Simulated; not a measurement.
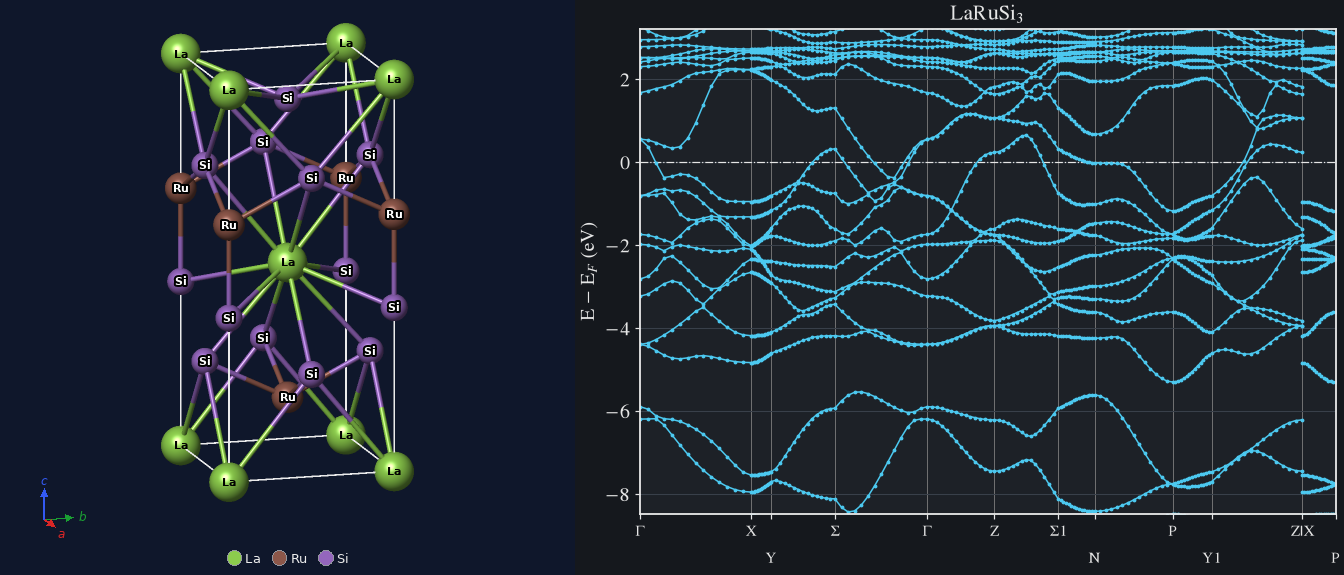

Band structure, beside the structure. Energies are counted from the Fermi level.

Calculation on LaRuSi₃, space group I4mm (No. 107), 5 atoms in the primitive cell; a = 4.265 Å, c = 9.964 Å (tetragonal axes).

Computed with an electronic-structure code: PBEsol, built-in PAW, no spin polarisation, no spin-orbit coupling, 9×9×9 k mesh, 420 eV cutoff, Fermi-Dirac smearing of 0.05 eV.

Question: Does this material conduct, going by its bands?

Answer: A metal: 3 bands cross the Fermi level along this path.

Question: Which levels at P lie nearest to the Fermi level?

Answer: At P the nearest levels lie 1.19 eV below and 1.84 eV above the Fermi level.

The PAW data sets were made with another functional. The cell is a database's computed one. In reduced coordinates of the cell that was run, X is (0, 0, 0.5), Y is (−0.092, 0.092, 0.5), Σ is (−0.296, 0.296, 0.296), Z is (0.5, 0.5, −0.5), Σ1 is (0.296, 0.704, −0.296), N is (0, 0.5, 0), P is (0.25, 0.25, 0.25) and Y1 is (0.5, 0.5, −0.092).

A run of the PBEsol band structure behind this (5 atoms in its input) took 36 s on one thread of Intel Xeon at 2.3 GHz, with a peak memory of 0.63 GiB. The host was shared, so the time is rough. The program was a development build.
